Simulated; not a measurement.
## Single-point calculation, with input and output: C

- system: C (Immm, 3 atoms in the cell)
- method: DFT PBE, scalar-relativistic, plane waves, PAW, spin-polarised

The structure was made by a generator, so it may or may not be a known phase. Figures and captions count atoms from 1; the log counts them from 0 in places.

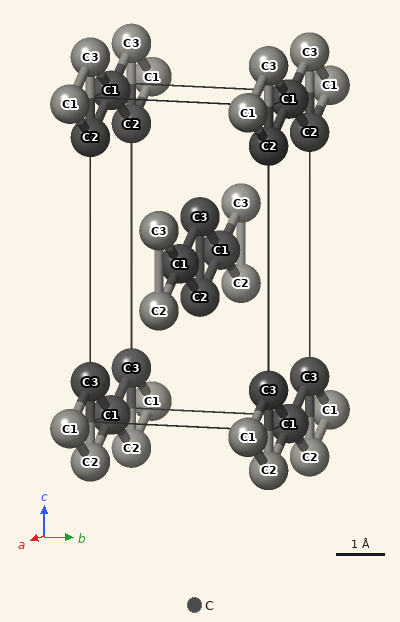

*The structure (ball-and-stick view of the cell 2 times as large as that of the calculation, set on its symmetry axes, seen slightly off an axis; neighbours outside the cell are drawn fainter; atoms are numbered from 1 in the order of the input). An atom can appear more than once, as a periodic image.*

Near neighbours in the periodic cell (some may lie outside the picture): C has 4 C at 1.49 Å; C has 3 C at 1.49 to 1.71 Å.

### Key numbers

```tsv
quantity	value
outcome	converged
space group (tolerance 0.01 Å)	Immm (71)
electrons treated	12
free energy	−745.1974 eV
Fermi energy	4.554 eV
gap on the k-point mesh	none (metallic)
net moment of the cell	0.00 μB
integrated absolute moment	0.00 μB
pressure	−0.01 GPa
largest force (length of the vector)	0.004 eV/Å
hardware	1 thread of Intel Xeon @ 2.50GHz (Skylake/Cascade Lake), 189 GiB of memory available, shared host
wall time	20 s
peak memory	0.36 GiB
```

The program warns: some starting moments were not kept.

### Input file
```yaml
crystal:
  lattice:
    - [-1.2208602982, 2.0144441799, 3.4594198315]
    - [1.2208602982, -2.0144441799, 3.4594198315]
    - [1.2208602982, 2.0144441799, -3.4594198315]
  atoms:
    - { symbol: C, position: [0.0, 0.5, 0.5], spin: 1.0 }
    - { symbol: C, position: [0.8765711271, 0.8765711271, 0.0], spin: 1.0 }
    - { symbol: C, position: [0.1234288729, 0.1234288729, 0.0], spin: 1.0 }
basis:
  ecutwfc: 420
kpoints:
  mp_grid: { grid: [8, 8, 8] }
hamiltonian:
  xc: pbe
scf:
  occupations: { method: gaussian, width: 0.1 }
  lower_state_search: "off"
output:
  forces: true
  stress: true
  eigenvalues: true
  populations: true
magnetization:
  spin_polarized: true
```

Launch command:
```bash
dft run input.yaml --threads 1 --pin off --max-ram 2560MiB --backend cpu --events-out ev --progress --plain --runs-dir out
```

### Log
```
Engine: dft, x86_64-unknown-linux-gnu
Pseudopotentials: kind: paw
Pseudopotential: C, paw, valence charge 4, recommended cutoff 420 eV (normal), C.paw
Functional definition: PBE
  parameter kappa = 0.804
  parameter beta = 0.06672455060314922
  exchange = pbe_x(kappa = kappa, mu = beta*pi^2/3)
  correlation = pbe_c(beta = beta)
Crystal: 3 atoms, lattice volume = 34.032 Å³
Basis set: ecut = 420 eV, 649 PW (Γ), exchange–correlation on 60×60×60 points (8 copies of the dense FFT grid, shifted against one another)
Bands: 12, of which v1, the nominal top of the filled ones, is band 6 counted from 1 (5 counted from 0)
Symmetry: 8 space group operations
Space group: Immm (ITA 71), of the structure as read, at distance tolerance 3.2e-5 Å
Magnetic group: BNS 71.533 (UNI 631), of the structure as read, at distance tolerance 3.2e-5 Å
k-points: 95 of 512
Non-local potential: C, projectors of the file, l = 0: 2, l = 1: 2, l = 2: 1
PAW form: soft (Blöchl's): semilocal exchange-correlation on the pseudo side does not see the compensation charge
PAW one-centre angular grid: C, 110 points (default); XC on 64 Gauss nodes
Initial density: superposition of atomic densities (chi_scale 0.1, normalization cell)
Starting moments: Σ|m| = 3 μB on 3 of 3 sites
Initial wavefunctions: pseudopotential atomic-orbital guess
Functional: x = pbe(κ = 0.804, μ = 0.2195149727645171), c = pbe(β = 0.06672455060314922)
SCF iter   1: F=—  HF=-744.751529 eV  |F-HF|=—  |Δ(HF+E_count)|=         —  Δρ=8.19e-2 (↑5.47e-2 ↓8.19e-2)  dr2=1.71e0  dr2_m=1.05e0  M=0.442 μB ∫|m|=0.449 μB  β_m=0.30  ethr=3.10e-3  ⟨swp⟩=5.6  Hψ=13102  notcnv=0
preconditioner: auto → none  [metal: Δε(μ)=0.036 eV  Ē_g=15.598 eV  σ=0.100 eV  W_gap=0.20  n_scr=6 (ndim 8)  ℏωp=22.0 eV  f_vac=0.000  D(μ)=0.78/eV (n_scr^D=6)  sad-step TF]
SCF iter   2: F=—  HF=-744.985118 eV  |F-HF|=—  |Δ(HF+E_count)|=   2.34e-1  Δρ=5.97e-2 (↑3.96e-2 ↓5.97e-2)  dr2=9.66e-1  dr2_m=5.59e-1  M=0.354 μB ∫|m|=0.362 μB  β_m=0.30  ethr=3.10e-3  ⟨swp⟩=2.0  Hψ=4395  notcnv=0  defer=207
SCF iter   3: F=—  HF=-744.887493 eV  |F-HF|=—  |Δ(HF+E_count)|=   9.76e-2  Δρ=3.20e-2 (↑3.13e-2 ↓3.20e-2)  dr2=3.13e-2  dr2_m=3.06e-1  M=0.267 μB ∫|m|=0.274 μB  β_m=0.30  ethr=3.10e-3  ⟨swp⟩=2.1  Hψ=4144  notcnv=0  defer=207
SCF iter   4: F=—  HF=-745.027902 eV  |F-HF|=—  |Δ(HF+E_count)|=   1.40e-1  Δρ=2.36e-2 (↑2.36e-2 ↓2.35e-2)  dr2=7.43e-3  dr2_m=1.70e-1  M=0.205 μB ∫|m|=0.212 μB  β_m=0.30  ethr=2.61e-4  ⟨swp⟩=1.9  Hψ=3918  notcnv=0  defer=219
SCF iter   5: F=—  HF=-745.106101 eV  |F-HF|=—  |Δ(HF+E_count)|=   7.82e-2  Δρ=1.77e-2 (↑1.77e-2 ↓1.72e-2)  dr2=6.27e-4  dr2_m=9.52e-2  M=0.160 μB ∫|m|=0.167 μB  β_m=0.30  ethr=6.19e-5  ⟨swp⟩=2.5  Hψ=3437  notcnv=0  defer=219
SCF iter   6: F=—  HF=-745.146087 eV  |F-HF|=—  |Δ(HF+E_count)|=   4.00e-2  Δρ=1.32e-2 (↑1.32e-2 ↓1.31e-2)  dr2=3.80e-5  dr2_m=5.37e-2  M=0.125 μB ∫|m|=0.132 μB  β_m=0.30  ethr=5.23e-6  ⟨swp⟩=2.4  Hψ=3037  notcnv=0  defer=219
SCF iter   7: F=—  HF=-745.168217 eV  |F-HF|=—  |Δ(HF+E_count)|=   2.21e-2  Δρ=9.90e-3 (↑9.87e-3 ↓9.90e-3)  dr2=5.92e-6  dr2_m=3.05e-2  M=0.098 μB ∫|m|=0.106 μB  β_m=0.30  ethr=3.16e-7  ⟨swp⟩=2.0  Hψ=3276  notcnv=0  defer=221
Mixer restart at iter 7: flushing history
spin-set hold released at iteration 7 (site moments contracting): the magnetisation degrees of freedom join the quasi-Newton model from the next iteration; the mixer history was flushed
SCF iter   8: F=—  HF=-745.180663 eV  |F-HF|=—  |Δ(HF+E_count)|=   1.24e-2  Δρ=7.45e-3 (↑7.44e-3 ↓7.45e-3)  dr2=3.94e-6  dr2_m=1.73e-2  M=0.079 μB ∫|m|=0.086 μB  β_m=0.65  ethr=4.93e-8  ⟨swp⟩=3.3  Hψ=4092  notcnv=0  defer=222
SCF iter   9: F=—  HF=-745.197138 eV  |F-HF|=—  |Δ(HF+E_count)|=   1.65e-2  Δρ=7.46e-4 (↑6.79e-4 ↓7.46e-4)  dr2=5.82e-6  dr2_m=1.57e-4  M=0.011 μB ∫|m|=0.019 μB  β_m=0.82  ethr=3.29e-8  ⟨swp⟩=3.6  Hψ=4582  notcnv=0  defer=222
SCF iter  10: F=—  HF=-745.197361 eV  |F-HF|=—  |Δ(HF+E_count)|=   2.23e-4  Δρ=3.62e-4 (↑3.62e-4 ↓2.44e-4)  dr2=7.29e-6  dr2_m=2.80e-5  M=0.005 μB ∫|m|=0.009 μB  β_m=0.91  ethr=3.29e-8  ⟨swp⟩=3.3  Hψ=4115  notcnv=0  defer=224
SCF iter  11: F=—  HF=-745.197421 eV  |F-HF|=—  |Δ(HF+E_count)|=   6.04e-5  Δρ=2.29e-4 (↑1.09e-4 ↓2.29e-4)  dr2=3.61e-5  dr2_m=1.85e-6  M=0.001 μB ∫|m|=0.003 μB  β_m=0.91  ethr=3.29e-8  ⟨swp⟩=3.2  Hψ=4087  notcnv=0  defer=224
SCF iter  12: F=—  HF=-745.197414 eV  |F-HF|=—  |Δ(HF+E_count)|=   7.42e-6  Δρ=5.86e-5 (↑5.86e-5 ↓3.09e-5)  dr2=1.22e-6  dr2_m=4.77e-7  M=0.000 μB ∫|m|=0.001 μB  β_m=0.91  ethr=3.29e-8  ⟨swp⟩=2.3  Hψ=3391  notcnv=0  defer=224
SCF iter  13: F=—  HF=-745.197415 eV  |F-HF|=—  |Δ(HF+E_count)|=   5.53e-7  Δρ=1.76e-5 (↑1.76e-5 ↓1.62e-5)  dr2=1.65e-7  dr2_m=6.66e-8  M=0.000 μB ∫|m|=0.000 μB  β_m=0.86  ethr=1.02e-8  ⟨swp⟩=2.0  Hψ=3081  notcnv=0  defer=224
iter 14 did not close the SCF: its close was put off for a magnetic moment that had not settled (scf_convergence_deferred on its scf_iter line)
SCF iter  14: F=-745.197415 eV  HF=-745.197415 eV  |F-HF|=4.52e-10  |Δ(HF+E_count)|=   6.61e-8  Δρ=4.08e-6 (↑1.27e-6 ↓4.08e-6)  dr2=3.76e-9  dr2_m=1.89e-9  M=0.000 μB ∫|m|=0.000 μB  β_m=0.80  ethr=8.33e-10  ⟨swp⟩=9.1  Hψ=11286  notcnv=0
iter 15 did not close the SCF: its close was put off for a magnetic moment that had not settled (scf_convergence_deferred on its scf_iter line)
SCF iter  15: F=-745.197415 eV  HF=-745.197415 eV  |F-HF|=1.36e-10  |Δ(HF+E_count)|=   2.04e-9  Δρ=7.25e-7 (↑7.25e-7 ↓5.61e-7)  dr2=1.85e-11  dr2_m=1.22e-10  M=0.000 μB ∫|m|=0.000 μB  β_m=0.89  ethr=3.13e-11  ⟨swp⟩=1.3  Hψ=6324  notcnv=0
SCF iter  16: F=-745.197415 eV  HF=-745.197415 eV  |F-HF|=3.75e-12  |Δ(HF+E_count)|=  1.85e-10  Δρ=1.12e-7 (↑9.43e-8 ↓1.12e-7)  dr2=3.42e-13  dr2_m=3.20e-12  M=0.000 μB ∫|m|=0.000 μB  ethr=1.00e-12  ⟨swp⟩=1.0  Hψ=6232  notcnv=0
WARN: the starting moments were not kept: the SCF closed with an absolute magnetisation of 1.2e-6 μB, where they sum to 3 μB in size (3 sites). That is at most 0.1 of that sum. Measured as dr2_m measures the in/out step, that magnetisation stands 4.2e-13 eV from none, at or under the dr2_threshold of 1.0e-7 eV: it is no larger than a step whose dr2_m would equal this threshold. The system may hold no moment; this SCF shows only that its start led to no more than that. To try another start: raise the starting moments (crystal.atoms[].spin, magnetization.per_species, magnetization.initial_magnetization, or on a non-collinear deck that types none of these the spinor_matrix: blocks that start its atoms; where the total moment is fixed, keep their sum and leave initial_magnetization as it is; typed ones take the place of any that the run laid by itself, positive ones on a crystal's lanthanoids without a Hubbard term where scf.initial_density.shell_occupations: [] is typed) or, if the notice of its spin-set hold's release reads "site moments contracting" or "site moments show no strong build", lengthen the hold (scf.mixing.spin_hold: { on: { confirm: 4 } }). Each may lead to a state that holds a moment. A second SCF, from the converged charge density, with the starting moments and any scf.initial_density.shell_occupations laid on it anew, would have followed, and was not run: the deck does not ask for one (magnetization.retry_lost_moments is false, the default). To let it run, set magnetization.retry_lost_moments: true and run the deck again, where that key's refused combinations let it; where memory then withholds it, that run's warning says so.
SCF 1 converged in 16 iterations: F = -745.197415 eV  dr2 = 3.42e-13
  greatest PAW one-centre occupation: 0.725 electrons in one spin orbital (limit 2), on the C atom at site 2 (counted from 0), in its partial waves of l = 0
```

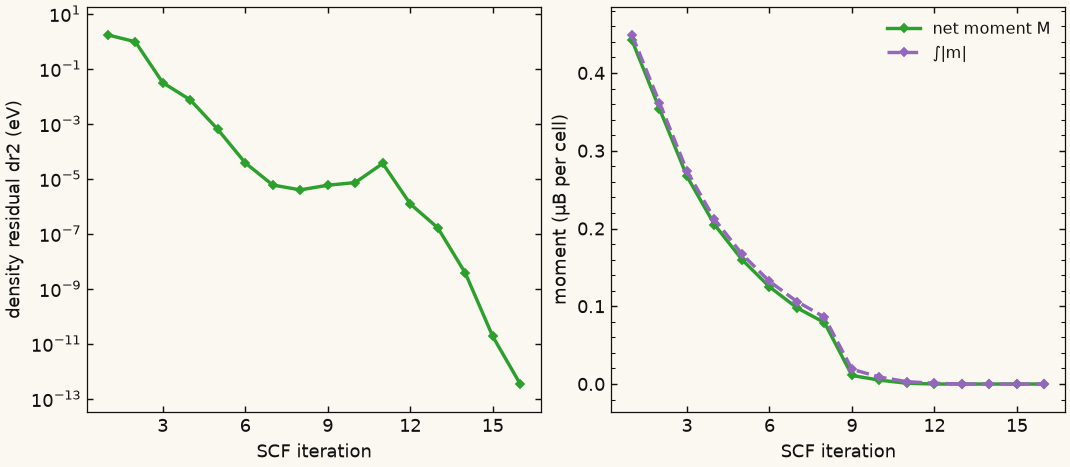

*Convergence of the self-consistent field: density residual dr2 and magnetic moment against the SCF iteration.*

The residual comes down, with one marked jump up, by a factor of about 5, at step 11. The net moment goes from 0.4 to 0.0 μB per cell, and ∫|m| falls to zero.

```
SCF converged after 16 iterations
Magnetization: 0.0000 μB (6.0000 up, 6.0000 down)
Absolute magnetization: 0.0000 μB (∫|ρ↑−ρ↓|, with the PAW one-centre terms)
Spin contamination: 0.0000 ħ² per cell (⟨S²⟩ above its minimum at these occupations)
Per-site moments (μB) at R_I (Å): [(-5.5482708659376915e-8, 0.6145820227739967), (6.884109417242774e-8, 0.6145820227739969), (6.884109417446042e-8, 0.6145820227739967)]
Free energy (F): -745.197415 eV
Harris-Foulkes:  -745.197415 eV  (|F-HF|=3.75e-12)
Internal energy: -745.193570 eV  (E = F + TS)
E sigma→0 (E₀):  -745.195492 eV
Entropy (-TS):   -0.003845 eV (-1.282 meV/atom)
Fermi energy:    4.554073 eV
--- Per-component energies (eV) ---
  E_band       = -49.947152
  E_kinetic    = 256.074484
  E_local      = -502.284183  (includes V_loc(G=0)·N_el)
  E_nonlocal   = 83.208505
  E_hartree    = 151.782899
  E_xc         = -140.419262
  E_vxc        = -173.461172  (∫ρ·V_xc dr)
  E_paw        = -295.380454  (= ΣΔE_a)
  E_vpaw       = -17.050609  (= ΣTr[D̂ρ^β])
  E_aug_tail   = 0.000016  (compensation charges beyond the density's cutoff)
  E_ewald      = -298.175576
  E_smearing   = -0.003845  (= −TS)
  E_closure    = -0.000000  (closes the sum)
  Σ components = -745.197415   (vs F -745.197415, Δ=0.00e0)
--- Forces (eV/Å), atoms counted from 1 ---
  atom   1  C      0.00000000     0.00000000    -0.00000000
  atom   2  C      0.00000000     0.00000000    -0.00418126
  atom   3  C     -0.00000000     0.00000000     0.00418126
  max |Σ_I F_I| component: 1.58e-30 eV/Å
--- Stress (GPa, compression-positive) ---
       -0.307851      -0.000000       0.000000
       -0.000000       0.351409      -0.000000
        0.000000      -0.000000      -0.060518
  P = ⅓ Tr σ = -0.0057 GPa (-0.057 kbar)
--- Band table (eV; the first three rows and the last of 190) ---
  k-point 0 ↑: bands = ["-16.2648", "-6.3156", "-2.7110", "-2.3078", "-1.0304", "3.5540", "7.0956", "7.2796", "10.0442", "10.8421", "12.2445", "15.1749"]
  k-point 1 ↑: bands = ["-15.9975", "-6.1287", "-4.0330", "-2.1693", "-0.3361", "3.7180", "5.0200", "8.5916", "11.0516", "11.2501", "11.7839", "16.4579"]
  k-point 2 ↑: bands = ["-15.2210", "-6.4841", "-5.5646", "-1.5229", "0.9545", "2.2113", "4.5720", "8.2741", "9.7000", "13.2669", "14.4170", "17.1741"]
  k-point 94 ↓: bands = ["-16.0654", "-7.7369", "-3.0036", "-2.7843", "2.4880", "5.0339", "6.2269", "7.5062", "8.7480", "10.6070", "10.6291", "18.0921"]
--- Löwdin populations: 3 sites ---
  site symbol       q [e]    m [muB]
     0      C      3.9328    -0.0000
     1      C      3.9385     0.0000
     2      C      3.9385     0.0000
  spilling = 0.015859 (of n_electrons = 12.000000)
```

### File populations.tsv
```
# site	symbol	l	j	q_up	q_dn
# orbitals = lowdin
# n_electrons = 12.000000
# spilling = 0.015859
0	C	0_2S	-	0.428125	0.428125
0	C	1_2P	-	1.538250	1.538250
1	C	0_2S	-	0.690176	0.690176
1	C	1_2P	-	1.279059	1.279059
2	C	0_2S	-	0.690176	0.690176
2	C	1_2P	-	1.279059	1.279059
```

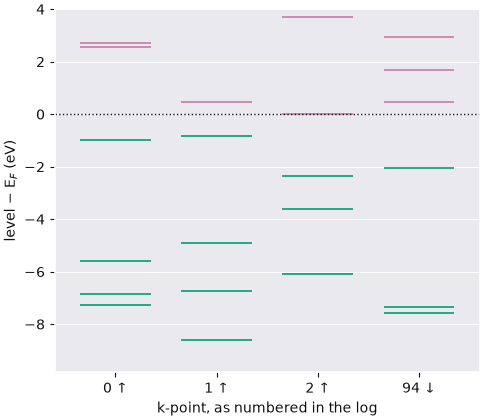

*Kohn–Sham levels near the Fermi level (dotted) at the few k-points that the log prints; levels within 0.02 eV of each other stand side by side.*

The system is metallic on the full mesh.
